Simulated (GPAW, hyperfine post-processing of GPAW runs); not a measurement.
# Reading the 7Li spectrum of Li2VO2F

Calculated values: DFT, revPBE+U, plane-wave PAW, GPAW setups, collinear spin, scalar-relativistic (GPAW), contact and point-dipole shifts scaled to 298 K with Θ = 0 K (a pure Curie law); spin-only moments, above the ordering temperature.

```
V F O Li
1.0
     2.97606    0.00000    0.00000
    -1.48803    2.57734    0.00000
     0.00000    0.00000   14.51800
V F O Li
2 2 4 4
Cartesian
  0.0000 1.7182 2.4484
  1.4880 0.8591 12.0696
  0.0000 1.7182 6.0830
  1.4880 0.8591 8.4350
  0.0000 1.7182 13.1989
  0.0000 0.0000 10.9404
  0.0000 0.0000 3.5776
  1.4880 0.8591 1.3191
  0.0000 1.7182 9.6031
  0.0000 0.0000 7.2590
  0.0000 0.0000 0.0000
  1.4880 0.8591 4.9149
```

7Li MAS at 2.35 T (38.9 MHz), 30 kHz, 298 K; contact and dipolar shift alone, no orbital or quadrupolar part; lines under 1.5 % of the strongest are left out. Lines of the NMR spectrum (strongest = 100):

```csv
position (ppm),intensity
-897.5,3.1
-835.9,7.8
-770.9,4.7
-126.0,52
-64.4,100
0.6,48
645.4,2.4
707.0,5.8
772.0,3.4
```

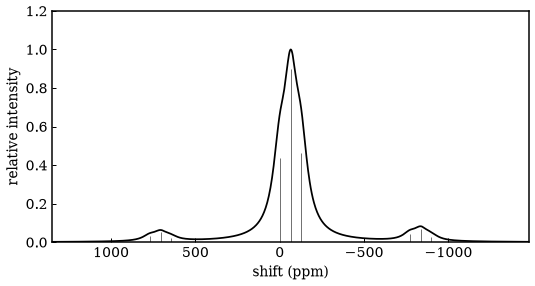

The NMR spectrum, broadened with Lorentzians of width 96 ppm; bars mark the lines.

Q: Find the isotropic shifts among the lines and assign them to the Li sites.

Sidebands are spaced by 771 ppm (the spinning rate over the resonance of 38.9 MHz). An isotropic line need not be the tallest: it is the area-weighted centre of its own family of sidebands, and the one that stays put when the rate is changed. Isotropic shifts: -64 ppm for atom 9 and the 1 atom equivalent to it (6 V through links of 90° (6) and 175° (3)), reduced anisotropy 760 ppm; 1 ppm for atom 10 (no V linked through a nearest anion), reduced anisotropy 838 ppm; -126 ppm for atom 11 (12 V through links of 90° (12) and 176° (6)), reduced anisotropy 675 ppm. The families' total areas stand as 2:1:1; where areas are equal the match rests on the calculation.

Measured cost: 37 s on 4 MPI ranks of Arm Neoverse V2, shared host (GPAW, SCF, revPBE+U, spin-polarised, Li2VO2F, 12 atoms, k-mesh 7×7×2, cutoff 500 eV).

[Logs are printed without paths, hosts, clocks, repeated set-up lines and the standing remarks that a program may print on its own settings, such as how far it seeks lower states.]

[Hosts, paths, dates, database ids (printed as entryN), source tags and the programs' standing remarks are cut or masked in the printed files.]
